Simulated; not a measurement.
# ZrH2Br: properties of a relaxed candidate, part 3 of 3

The task, for ZrH2Br: see whether it has a gap, which orbitals make up the states near it and how charge is shared, tighten the relaxation, test it by its phonons and get its elastic tensor.

DFT PBE, scalar-relativistic, plane waves, PAW. The steps go on from the part before.

## Step 5: Elastic constants, atoms relaxed

The input, input.yaml:

```yaml
crystal:
  lattice:
    - [3.579928192, 0.0, 0.0]
    - [-1.789964096, 3.100308758, 0.0]
    - [0.0, 0.0, 5.272370071]
  atoms:
    - { symbol: Zr, position: [0.0, 0.0, 0.0] }
    - { symbol: H, position: [0.3333333333, 0.6666666667, -2.59286e-05] }
    - { symbol: H, position: [0.6666666667, 0.3333333333, 1.0000259286] }
    - { symbol: Br, position: [0.0, 0.0, 0.5] }
basis:
  ecutwfc: 420
kpoints:
  mp_grid: { grid: [18, 18, 10] }
hamiltonian:
  xc: pbe
scf:
  occupations: { method: fermi_dirac, width: 0.15 }
output:
  forces: true
  stress: true
  eigenvalues: true
elastic:
  mode: relaxed_ion
  amplitude: 0.005
  stencil: two_point
```

Command:

```sh
dft run input.yaml --threads 1 --pin off --max-ram 2560MiB --backend cpu --events-out ev --progress --plain --runs-dir out
```

Standard output:

```text
Warning: RAYON_NUM_THREADS=1 ignored (pool sized by the plan → 1); use --threads N
band count auto-derived: 16 (N_el = 21.0; filled up to band 11; 15 by the electrons, moments and atoms)
Engine: dft, x86_64-unknown-linux-gnu
Pseudopotentials: kind: paw
Pseudopotential: Zr, paw, valence charge 12, recommended cutoff 420 eV (normal), Zr.paw
Pseudopotential: H, paw, valence charge 1, recommended cutoff 420 eV (normal), H.paw
Pseudopotential: Br, paw, valence charge 7, recommended cutoff 420 eV (normal), Br.paw
Functional definition: PBE
  parameter kappa = 0.804
  parameter beta = 0.06672455060314922
  exchange = pbe_x(kappa = kappa, mu = beta*pi^2/3)
  correlation = pbe_c(beta = beta)
Crystal: 4 atoms, lattice volume = 58.517 Å³
Basis set: ecut = 420 eV, 1139 PW (Γ), exchange–correlation on 50×50×72 points (8 copies of the dense FFT grid, shifted against one another)
Bands: 16, of which v1, the nominal top of the filled ones, is band 11 counted from 1 (10 counted from 0)
Symmetry: 12 space group operations
Space group: P-3m1 (ITA 164), of the structure as read, at distance tolerance 3.9e-5 Å
k-points: 330 of 3240
Non-local potential: Zr, projectors of the file, l = 0: 3, l = 1: 2, l = 2: 2, l = 3: 2
Non-local potential: H, projectors of the file, l = 0: 2, l = 1: 1
Non-local potential: Br, projectors of the file, l = 0: 2, l = 1: 2, l = 2: 2
PAW form: soft (Blöchl's): semilocal exchange-correlation on the pseudo side does not see the compensation charge
PAW one-centre angular grid: Zr, 590 points (default); XC on 64 Gauss nodes
PAW one-centre angular grid: H, 110 points (default); XC on 64 Gauss nodes
PAW one-centre angular grid: Br, 110 points (default); XC on 64 Gauss nodes
Initial density: superposition of atomic densities (neutral atoms: chi_scale 0, normalization atom), corrected by the library's trained network
Initial wavefunctions: pseudopotential atomic-orbital guess
Functional: x = pbe(κ = 0.804, μ = 0.2195149727645171), c = pbe(β = 0.06672455060314922)
SCF iter   1: F=—  HF=-7001.215784 eV  |F-HF|=—  |Δ(HF+E_count)|=         —  Δρ=5.27e-3  dr2=2.94e-2  ethr=1.77e-3  ⟨swp⟩=5.3  Hψ=28331  notcnv=0
preconditioner: auto → none  [metal: Δε(μ)=0.005 eV  Ē_g=9.290 eV  σ=0.150 eV  W_gap=0.01  n_scr=8 (ndim 8)  ℏωp=17.5 eV  f_vac=0.000  D(μ)=1.28/eV (n_scr^D=2)  sad-step TF]
SCF iter   2: F=—  HF=-7001.214044 eV  |F-HF|=—  |Δ(HF+E_count)|=   1.74e-3  Δρ=3.60e-3  dr2=1.92e-2  ethr=1.40e-4  ⟨swp⟩=1.0  Hψ=7925  notcnv=0
SCF iter   3: F=—  HF=-7001.209594 eV  |F-HF|=—  |Δ(HF+E_count)|=   4.45e-3  Δρ=7.01e-4  dr2=3.90e-4  ethr=9.15e-5  ⟨swp⟩=2.2  Hψ=6603  notcnv=0
SCF iter   4: F=—  HF=-7001.209468 eV  |F-HF|=—  |Δ(HF+E_count)|=   1.26e-4  Δρ=1.72e-4  dr2=1.58e-5  ethr=1.86e-6  ⟨swp⟩=2.2  Hψ=7743  notcnv=0
SCF iter   5: F=—  HF=-7001.209434 eV  |F-HF|=—  |Δ(HF+E_count)|=   3.43e-5  Δρ=3.01e-5  dr2=3.62e-7  ethr=7.50e-8  ⟨swp⟩=2.4  Hψ=8662  notcnv=0
SCF iter   6: F=—  HF=-7001.209434 eV  |F-HF|=—  |Δ(HF+E_count)|=   2.09e-7  Δρ=5.47e-6  dr2=1.28e-8  ethr=1.72e-9  ⟨swp⟩=2.0  Hψ=7932  notcnv=0
SCF iter   7: F=—  HF=-7001.209434 eV  |F-HF|=—  |Δ(HF+E_count)|=   3.42e-9  Δρ=9.18e-7  dr2=4.12e-10  ethr=6.12e-11  ⟨swp⟩=2.1  Hψ=8355  notcnv=0
SCF iter   8: F=—  HF=-7001.209434 eV  |F-HF|=—  |Δ(HF+E_count)|=  3.91e-11  Δρ=1.53e-7  dr2=1.01e-11  ethr=1.96e-12  ⟨swp⟩=2.1  Hψ=8747  notcnv=0
SCF iter   9: F=—  HF=-7001.209434 eV  |F-HF|=—  |Δ(HF+E_count)|=  4.55e-12  Δρ=1.80e-8  dr2=1.02e-13  ethr=4.81e-14 (applied; sched 1.00e-12)  ⟨swp⟩=2.2  Hψ=8662  notcnv=0
SCF iter  10: F=-7001.209434 eV  HF=-7001.209434 eV  |F-HF|=4.55e-12  |Δ(HF+E_count)|=  3.64e-12  Δρ=1.23e-9  dr2=4.52e-16  ethr=1.00e-12  ⟨swp⟩=5.1  Hψ=18776  notcnv=0
SCF 1 converged in 10 iterations: F = -7001.209434 eV  dr2 = 4.52e-16
Crystal: 4 atoms, lattice volume = 58.225 Å³
Symmetry: 4 space group operations
k-points: 866 of 3240
Initial density: handed on by an earlier stage of this run
Initial wavefunctions: pseudopotential atomic-orbital guess (no wavefunctions were taken with the density)
iter 1 solved again at ethr=7.42e-5 eV; its pass at ethr=3.10e-3 eV (dr2=1.56e-2 eV) is discarded
SCF iter   1: F=—  HF=-7001.215363 eV  |F-HF|=—  |Δ(HF+E_count)|=         —  Δρ=5.08e-3  dr2=1.55e-2  ethr=7.42e-5  ⟨swp⟩=1.1  Hψ=94813  notcnv=0
preconditioner: auto → none  [metal: Δε(μ)=0.006 eV  Ē_g=9.421 eV  σ=0.150 eV  W_gap=0.01  n_scr=8 (ndim 8)  ℏωp=17.5 eV  f_vac=0.000  D(μ)=1.26/eV (n_scr^D=2)]
SCF iter   2: F=—  HF=-7001.209038 eV  |F-HF|=—  |Δ(HF+E_count)|=   6.32e-3  Δρ=1.26e-3  dr2=7.93e-4  ethr=7.36e-5  ⟨swp⟩=3.0  Hψ=23826  notcnv=0
SCF iter   3: F=—  HF=-7001.208732 eV  |F-HF|=—  |Δ(HF+E_count)|=   3.06e-4  Δρ=1.99e-4  dr2=1.16e-5  ethr=3.78e-6  ⟨swp⟩=2.1  Hψ=22699  notcnv=0
SCF iter   4: F=—  HF=-7001.208696 eV  |F-HF|=—  |Δ(HF+E_count)|=   3.62e-5  Δρ=2.69e-5  dr2=1.59e-7  ethr=5.53e-8  ⟨swp⟩=2.2  Hψ=22698  notcnv=0
SCF iter   5: F=—  HF=-7001.208696 eV  |F-HF|=—  |Δ(HF+E_count)|=   3.64e-7  Δρ=3.33e-6  dr2=2.71e-9  ethr=7.59e-10  ⟨swp⟩=2.7  Hψ=25106  notcnv=0
SCF iter   6: F=—  HF=-7001.208696 eV  |F-HF|=—  |Δ(HF+E_count)|=  8.77e-10  Δρ=4.48e-7  dr2=7.65e-11  ethr=1.29e-11  ⟨swp⟩=2.8  Hψ=25873  notcnv=0
SCF iter   7: F=—  HF=-7001.208696 eV  |F-HF|=—  |Δ(HF+E_count)|=  7.28e-12  Δρ=8.34e-8  dr2=3.29e-12  ethr=3.64e-13 (applied; sched 1.00e-12)  ⟨swp⟩=2.5  Hψ=22846  notcnv=0
SCF iter   8: F=-7001.208696 eV  HF=-7001.208696 eV  |F-HF|=1.82e-12  |Δ(HF+E_count)|=  1.82e-12  Δρ=1.37e-8  dr2=8.61e-14  ethr=1.00e-12  ⟨swp⟩=3.7  Hψ=62304  notcnv=0
SCF 2 converged in 8 iterations: F = -7001.208696 eV  dr2 = 8.61e-14
relax step   1: F+E_penalty+E_count = -7001.20869607 eV  Δ(F+E_penalty+E_count) = +0.000e0 eV  max|allowed force component| = 1.925e-2 eV/Å  Δτ_max = 0.0000 Å  (8 SCF iters, accepted)
[... from here on, the SCF cycles and remarks between the steps are left out ...]
relax step   2: F+E_penalty+E_count = -7001.20848723 eV  Δ(F+E_penalty+E_count) = +2.088e-4 eV  max|allowed force component| = 4.475e-2 eV/Å  Δτ_max = 0.0082 Å  (7 SCF iters, rejected (line search))
relax step   3: F+E_penalty+E_count = -7001.20874412 eV  Δ(F+E_penalty+E_count) = -4.805e-5 eV  max|allowed force component| = 1.072e-4 eV/Å  Δτ_max = 0.0025 Å  (7 SCF iters, accepted)
relax step   4: F+E_penalty+E_count = -7001.20874412 eV  Δ(F+E_penalty+E_count) = -2.336e-9 eV  max|allowed force component| = 1.031e-5 eV/Å  Δτ_max = 0.0000 Å  (10 SCF iters, accepted)
relax step   1: F+E_penalty+E_count = -7001.20871996 eV  Δ(F+E_penalty+E_count) = +0.000e0 eV  max|allowed force component| = 1.821e-2 eV/Å  Δτ_max = 0.0000 Å  (8 SCF iters, accepted)
relax step   2: F+E_penalty+E_count = -7001.20876341 eV  Δ(F+E_penalty+E_count) = -4.346e-5 eV  max|allowed force component| = 6.912e-4 eV/Å  Δτ_max = 0.0023 Å  (7 SCF iters, accepted)
relax step   3: F+E_penalty+E_count = -7001.20876359 eV  Δ(F+E_penalty+E_count) = -1.734e-7 eV  max|allowed force component| = 7.437e-6 eV/Å  Δτ_max = 0.0006 Å  (6 SCF iters, accepted)
relax step   1: F+E_penalty+E_count = -7001.20813456 eV  Δ(F+E_penalty+E_count) = +0.000e0 eV  max|allowed force component| = 4.617e-5 eV/Å  Δτ_max = 0.0000 Å  (8 SCF iters, accepted)
relax step   1: F+E_penalty+E_count = -7001.20819112 eV  Δ(F+E_penalty+E_count) = +0.000e0 eV  max|allowed force component| = 4.229e-5 eV/Å  Δτ_max = 0.0000 Å  (8 SCF iters, accepted)
relax step   1: F+E_penalty+E_count = -7001.20935355 eV  Δ(F+E_penalty+E_count) = +0.000e0 eV  max|allowed force component| = 4.351e-5 eV/Å  Δτ_max = 0.0000 Å  (8 SCF iters, accepted)
relax step   1: F+E_penalty+E_count = -7001.20935355 eV  Δ(F+E_penalty+E_count) = +0.000e0 eV  max|allowed force component| = 4.499e-5 eV/Å  Δτ_max = 0.0000 Å  (9 SCF iters, accepted)
iter 1 solved again at ethr=1.19e-11 eV; its pass at ethr=3.10e-3 eV (dr2=2.50e-9 eV) is discarded
SCF iter   1: F=—  HF=-7001.209393 eV  |F-HF|=—  |Δ(HF+E_count)|=         —  Δρ=3.69e-6  dr2=2.50e-9  ethr=1.19e-11  ⟨swp⟩=2.4  Hψ=78912  notcnv=0
SCF iter   2: F=—  HF=-7001.209354 eV  |F-HF|=—  |Δ(HF+E_count)|=   3.91e-5  Δρ=1.81e-6  dr2=7.30e-10  ethr=1.19e-11  ⟨swp⟩=3.0  Hψ=29863  notcnv=0
SCF iter   3: F=—  HF=-7001.209354 eV  |F-HF|=—  |Δ(HF+E_count)|=  4.88e-10  Δρ=1.21e-6  dr2=2.92e-10  ethr=3.48e-12  ⟨swp⟩=1.2  Hψ=14086  notcnv=0
SCF iter   4: F=—  HF=-7001.209354 eV  |F-HF|=—  |Δ(HF+E_count)|=  2.56e-10  Δρ=7.93e-7  dr2=1.17e-10  ethr=1.39e-12  ⟨swp⟩=1.2  Hψ=14110  notcnv=0
SCF iter   5: F=—  HF=-7001.209354 eV  |F-HF|=—  |Δ(HF+E_count)|=  7.09e-11  Δρ=6.39e-7  dr2=7.52e-11  ethr=5.57e-13 (applied; sched 1.00e-12)  ⟨swp⟩=1.2  Hψ=14038  notcnv=0
SCF iter   6: F=—  HF=-7001.209354 eV  |F-HF|=—  |Δ(HF+E_count)|=  5.28e-11  Δρ=4.97e-7  dr2=4.52e-11  ethr=3.58e-13 (applied; sched 1.00e-12)  ⟨swp⟩=1.3  Hψ=14086  notcnv=0
SCF iter   7: F=—  HF=-7001.209354 eV  |F-HF|=—  |Δ(HF+E_count)|=  6.37e-11  Δρ=2.34e-7  dr2=1.00e-11  ethr=2.15e-13 (applied; sched 1.00e-12)  ⟨swp⟩=2.4  Hψ=18582  notcnv=0
SCF iter   8: F=—  HF=-7001.209354 eV  |F-HF|=—  |Δ(HF+E_count)|=  1.55e-11  Δρ=7.79e-8  dr2=1.12e-12  ethr=4.76e-14 (applied; sched 1.00e-12)  ⟨swp⟩=2.0  Hψ=19822  notcnv=0
iter 9 did not close the SCF: its close was put off for the readings that it lacked (scf_convergence_deferred on its scf_iter line)
SCF iter   9: F=-7001.209354 eV  HF=-7001.209354 eV  |F-HF|=2.73e-12  |Δ(HF+E_count)|=  2.73e-12  Δρ=1.66e-8  dr2=5.03e-14  ethr=5.32e-15 (applied; sched 1.00e-12)  ⟨swp⟩=2.0  Hψ=21090  notcnv=0
iter 10 did not close the SCF: its close was put off for the readings that it lacked (scf_convergence_deferred on its scf_iter line)
SCF iter  10: F=-7001.209354 eV  HF=-7001.209354 eV  |F-HF|=6.37e-12  |Δ(HF+E_count)|=  4.55e-12  Δρ=2.20e-10  dr2=1.20e-17  ethr=4.76e-16 (applied; sched 1.00e-12)  ⟨swp⟩=2.0  Hψ=20544  notcnv=0
iter 11 did not close the SCF: its close was put off for the readings that it lacked (scf_convergence_deferred on its scf_iter line)
SCF iter  11: F=-7001.209354 eV  HF=-7001.209354 eV  |F-HF|=2.73e-12  |Δ(HF+E_count)|=  2.73e-12  Δρ=6.82e-11  dr2=1.36e-18  ethr=4.76e-16 (applied; sched 1.00e-12)  ⟨swp⟩=1.0  Hψ=13856  notcnv=0
iter 12 did not close the SCF: its close was put off for the readings that it lacked (scf_convergence_deferred on its scf_iter line)
SCF iter  12: F=-7001.209354 eV  HF=-7001.209354 eV  |F-HF|=9.09e-13  |Δ(HF+E_count)|=  9.09e-13  Δρ=2.49e-11  dr2=4.27e-19  ethr=4.76e-16 (applied; sched 1.00e-12)  ⟨swp⟩=1.0  Hψ=13856  notcnv=0
SCF iter  13: F=-7001.209354 eV  HF=-7001.209354 eV  |F-HF|=9.09e-13  |Δ(HF+E_count)|=  9.09e-13  Δρ=1.01e-11  dr2=2.58e-20  ethr=1.00e-12  ⟨swp⟩=2.0  Hψ=34508  notcnv=0
SCF 18 converged in 13 iterations: F = -7001.209354 eV  dr2 = 2.58e-20
SCF converged after 10 iterations
Free energy (F): -7001.209434 eV
Harris-Foulkes:  -7001.209434 eV  (|F-HF|=4.55e-12)
Internal energy: -7001.114419 eV  (E = F + TS)
E sigma→0 (E₀):  -7001.161926 eV
Entropy (-TS):   -0.095015 eV (-23.754 meV/atom)
Fermi energy:    8.655567 eV
--- Per-component energies (eV) ---
  E_band       = -166.251742
  E_kinetic    = 494.189418
  E_local      = -1075.902188  (includes V_loc(G=0)·N_el)
  E_nonlocal   = 152.170668
  E_hartree    = 337.281873
  E_xc         = -444.729587
  E_vxc        = -318.594118  (∫ρ·V_xc dr)
  E_paw        = -5201.306294  (= ΣΔE_a)
  E_vpaw       = -92.676799  (= ΣTr[D̂ρ^β])
  E_aug_tail   = -0.002469  (compensation charges beyond the density's cutoff)
  E_ewald      = -1262.815840
  E_smearing   = -0.095015  (= −TS)
  E_closure    = 0.000000  (closes the sum)
  Σ components = -7001.209434   (vs F -7001.209434, Δ=0.00e0)
--- Forces (eV/Å), atoms counted from 1 ---
  atom   1  Zr    -0.00000000     0.00000000     0.00000000
  atom   2  H      0.00000000    -0.00000000     0.00004422
  atom   3  H     -0.00000000     0.00000000    -0.00004422
  atom   4  Br     0.00000000     0.00000000     0.00000000
  max |Σ_I F_I| component: 1.45e-19 eV/Å
--- Stress (GPa, compression-positive) ---
        0.000443       0.000000      -0.000000
        0.000000       0.000443      -0.000000
       -0.000000      -0.000000       0.000911
  P = ⅓ Tr σ = 0.0006 GPa (0.006 kbar)
--- Band table (eV; the first three rows and the last of 330) ---
  k-point 0: bands = ["-41.2951", "-19.4748", "-19.1313", "-19.1313", "-7.9306", "0.2873", "3.5170", "6.4640", "6.4640", "8.3059", "8.3059", "8.3888", "10.0933", "10.0933", "10.0998", "13.7019"]
  k-point 1: bands = ["-41.2950", "-19.4769", "-19.1313", "-19.1313", "-7.9034", "0.2657", "3.3778", "6.4251", "6.4251", "8.3080", "8.3080", "8.3899", "10.1891", "10.1891", "10.3312", "13.3093"]
  k-point 2: bands = ["-41.2950", "-19.4822", "-19.1312", "-19.1312", "-7.8308", "0.2026", "3.0553", "6.3296", "6.3296", "8.3136", "8.3136", "8.3931", "10.4406", "10.4406", "10.8333", "13.0688"]
  k-point 329: bands = ["-41.2644", "-19.4550", "-19.3540", "-19.3540", "-7.0053", "2.7378", "3.5336", "3.5336", "3.7322", "3.7322", "9.7960", "9.7960", "11.1268", "13.0475", "13.0475", "16.1280"]
--- Elastic constants: 3 strain directions × 2 members + reference (group order 12) ---
  dense FFT box of the reference and of every strained cell: 25×25×36
  strains applied: 11, 33, 23; error gains: componentwise 1.00 (the most a stress slope's error grows in a printed constant), spectral 1.41 (1 for all six strains in a standard setting)
  C = ∂σ_k/∂η_j (tension-positive GPa; Voigt order 11 22 33 23 13 12):
       148.807     63.082      1.589     -0.001     -0.000     -0.000
        63.082    148.807      1.589      0.001     -0.000      0.000
         1.581      1.581    278.960     -0.000     -0.000      0.000
        -0.000      0.000      0.000     17.575     -0.000      0.000
         0.000     -0.000      0.000      0.000     17.575     -0.000
        -0.000      0.000      0.000      0.000     -0.001     42.862
  reference stress σ⁰ (GPa):     -0.000     -0.000     -0.001      0.000      0.000     -0.000
  C* (energy form; C + prestress term) asymmetry max|C*_kj − C*_jk| = 8.502e-3 GPa — a small one proves nothing (zero by symmetry where the batch's group is 432, −43m or m−3m); a large one is finite-difference/SCF noise where every solve meets its electron count
  moduli (Voigt/Reuss/Hill, GPa): K = 78.79/77.41/78.10   G = 49.62/29.68/39.65   E = 101.74   ν = 0.283
  mechanically stable: yes (min eigenvalue of sym C = 17.57 GPa)
  strain η (Voigt 11):  stress-route row diagonal C_11 = 148.81 GPa, energy-path curvature d²(F+E_count+ΔE)/dδ²/Ω₀ = 148.80 GPa
         δ    σ_11 (GPa)             F (eV)   n_scf  n_hpsi   n_pw
    -5.000e-3      -0.7575       -7001.2087441      13  320188   1158   relax 4 steps, max|allowed force component| 1.03e-5 eV/Å
     5.000e-3       0.7306       -7001.2087636      13  318774   1176   relax 3 steps, max|allowed force component| 7.44e-6 eV/Å
  strain η (Voigt 33):  stress-route row diagonal C_33 = 278.96 GPa, energy-path curvature d²(F+E_count+ΔE)/dδ²/Ω₀ = 278.91 GPa
         δ    σ_33 (GPa)             F (eV)   n_scf  n_hpsi   n_pw
    -5.000e-3      -1.4343       -7001.2081346      13  121013   1158   relax 1 steps, max|allowed force component| 4.62e-5 eV/Å
     5.000e-3       1.3553       -7001.2081911      14  126659   1176   relax 1 steps, max|allowed force component| 4.23e-5 eV/Å
  strain η (Voigt 23):  stress-route row diagonal C_44 = 17.57 GPa, energy-path curvature d²(F+E_count+ΔE)/dδ²/Ω₀ = 17.57 GPa
         δ    σ_23 (GPa)             F (eV)   n_scf  n_hpsi   n_pw
    -5.000e-3      -0.0879       -7001.2093535      13  319691   1168   relax 1 steps, max|allowed force component| 4.35e-5 eV/Å
     5.000e-3       0.0879       -7001.2093535      13  319477   1168   relax 1 steps, max|allowed force component| 4.50e-5 eV/Å
```

Wall time 5.3 min (1 thread of Intel Xeon 6975P-C (Granite Rapids), shared host); peak memory 1 GiB.

What follows for a polycrystal (Hill averages; density 4.913 g/cm³):

| quantity | value |
| --- | --- |
| bulk modulus B | 78.1 GPa |
| shear modulus G | 39.7 GPa |
| B/G | 1.97 |
| universal anisotropy index | 3.38 |
| sound speeds v_l, v_t | 5163, 2841 m/s |
| Debye temperature Θ | 385 K |

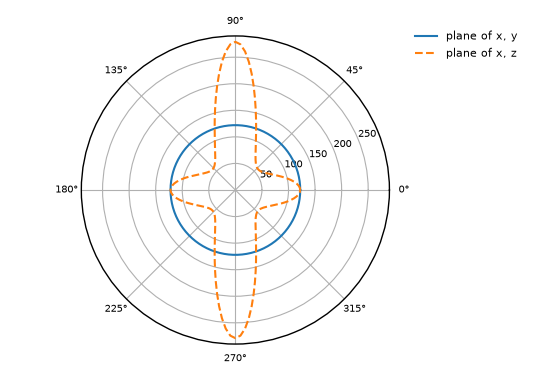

Young's modulus (GPa, as the radius) by direction in planes through the Cartesian axes; the angle runs from the first direction named to the second, and planes that repeat another are left out.

## Step 6: Summary of results

This closing draws on all 3 parts.

| quantity | value |
| --- | --- |
| gap | none (metal) |
| states at the Fermi level | 1.28 per eV per cell |
| Bader charges | Zr +1.82, H -0.59, Br -0.63 e |
| highest frequency on the q mesh | 1437 cm⁻¹ |
| zero-point energy | 101.4 meV/atom |
| S and C_V at 300 K | 2.66 and 1.93 k_B/atom |
| C11, C12, C44 (relaxed-ion) | 149, 63, 18 GPa |
| C33, C13, C66 (relaxed-ion) | 279, 2, 43 GPa |
| B, G, E (Hill) (relaxed-ion) | 78, 40, 102 GPa |
| Poisson ratio (relaxed-ion) | 0.28 |
| Debye temperature | 385 K |

What this shows: Bands cross the Fermi level: a metal at this level of theory. Of the projected weight within 0.25 eV of the Fermi level, the largest part is Zr 4d (92 %). Charge transfer between the atoms is strong (Bader charges up to 1.8 e). On the 2×2×1 q mesh all modes are real. The q mesh is coarse, so values between its points are rough. At 300 K the heat capacity has reached 64 % of the Dulong–Petit value: stiff, high modes are still partly frozen out. It is stable against strain: the least eigenvalue of C is 18 GPa. B/G = 1.97 lies over 1.75, which by Pugh's rule of thumb suggests ductile behaviour; Young's modulus ranges from about 58 to 279 GPa with direction. Spin polarisation is off in the runs that give these values; a magnetic solution could lie lower. For a metal these values are sensitive to the k mesh.
